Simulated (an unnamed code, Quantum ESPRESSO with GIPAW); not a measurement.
# 19F assignment in Rb3SiF7

The values are calculated: DFT, PBEsol, plane-wave PAW (pslibrary 1.0.0 recipes), scalar-relativistic, GIPAW shieldings (Quantum ESPRESSO with GIPAW, a patched development version). Shieldings are without the macroscopic shape term, which is common to all sites.

```
Rb Si F
1.0
     7.95900    0.00000    0.00000
     0.00000    7.95900    0.00000
     0.00000    0.00000    5.82300
Rb Si F
6 2 14
Direct
  0.80553 0.69447 0.50000
  0.69447 0.19447 0.50000
  0.19447 0.30553 0.50000
  0.30553 0.80553 0.50000
  0.50000 0.50000 0.00000
  0.00000 0.00000 0.00000
  0.50000 0.00000 0.00000
  0.00000 0.50000 0.00000
  0.50000 0.50000 0.50000
  0.00000 0.00000 0.50000
  0.84853 0.65147 0.00000
  0.65147 0.15147 0.00000
  0.15147 0.34853 0.00000
  0.34853 0.84853 0.00000
  0.10658 0.60658 0.79092
  0.39342 0.10658 0.79092
  0.89342 0.39342 0.79092
  0.60658 0.89342 0.79092
  0.60658 0.89342 0.20908
  0.89342 0.39342 0.20908
  0.39342 0.10658 0.20908
  0.10658 0.60658 0.20908
```

The cell is an entry of the Crystallography Open Database; it need not be the form that is stable at ambient conditions. The coordinates shown are those after relaxation (atoms relaxed).

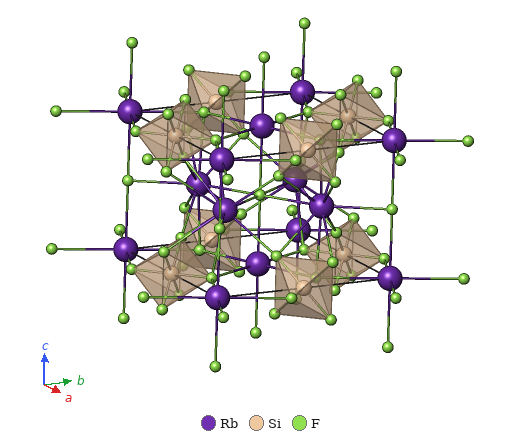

The structure (rubidium purple, silicon light orange, fluorine green). Some periodic images of atoms are drawn too.

The F sites:

```
site  atom no.  atoms in cell  site symmetry    surroundings     bonds (Å)
F(1)         9              2            4/m    bound to Rb6  2.88 to 2.91
F(2)        11              4            m2m  bound to SiRb4  1.70 to 3.02
F(3)        15              8              m  bound to SiRb3  1.71 to 3.02
```

The lines, in order of position:

```
line  σ_iso (ppm)  relative area  span (ppm)  skew
   A        263.2              4       106.7  0.91
   B        257.8              2        71.1  0.98
   C        240.3              1         5.1  1.00
```

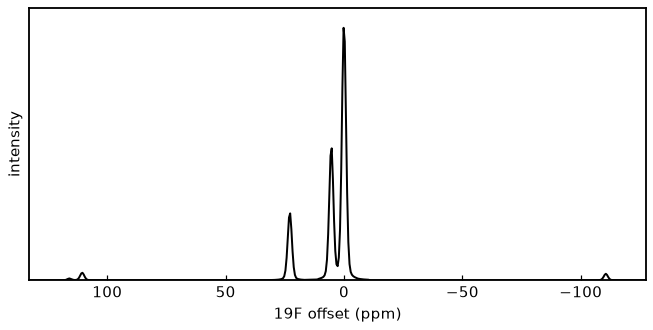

Simulated spectrum: 19F MAS at 62.5 kHz, 14.1 T (565.1 MHz), lines broadened by 2 ppm; the axis counts ppm from the isotropic position of the most shielded site, as −Δσ; rigid lattice, with dipolar and J couplings left out. Lines over 1.5 % of the strongest (ppm: area): 110.6: 0.03, 22.9: 0.27, 5.4: 0.52, 0.0: 1.00, -110.6: 0.02.

**Question.** Which site gives which line?

The calculated assignment is A is F(3) (bound to SiRb3); B is F(2) (bound to SiRb4); C is F(1) (bound to Rb6). The areas settle A, B and C, whose multiplicities are unique. F(1) lies on an axis of order three or more, which demands an axial or isotropic tensor.

Wall times in the study that this comes from, which may hold more runs than are used here (PBEsol, Rb3SiF7, 22 atoms, k-mesh 2×2×3, cutoff 55 Ry), all on 4 MPI ranks of Arm Neoverse V1, shared host:

| program | run | wall time |
| --- | --- | --- |
| Quantum ESPRESSO's pw.x | SCF | 2.3 min |
| Quantum ESPRESSO's gipaw.x | NMR shieldings | 24 min |

Each time is that of one step. Some steps read the files of earlier runs, which need not all be listed here.

[Banner, clock, file and message-heading lines were taken out of the pw.x and gipaw.x logs.]

[Logs are printed without paths, hosts, clocks, repeated set-up lines and the standing remarks that a program may print on its own settings, such as how far it seeks lower states.]

[Hosts, paths, dates, database ids (printed as entryN), source tags and the programs' standing remarks are cut or masked in the printed files.]

[This study's Quantum ESPRESSO runs used a patched development version (8.0dev).]
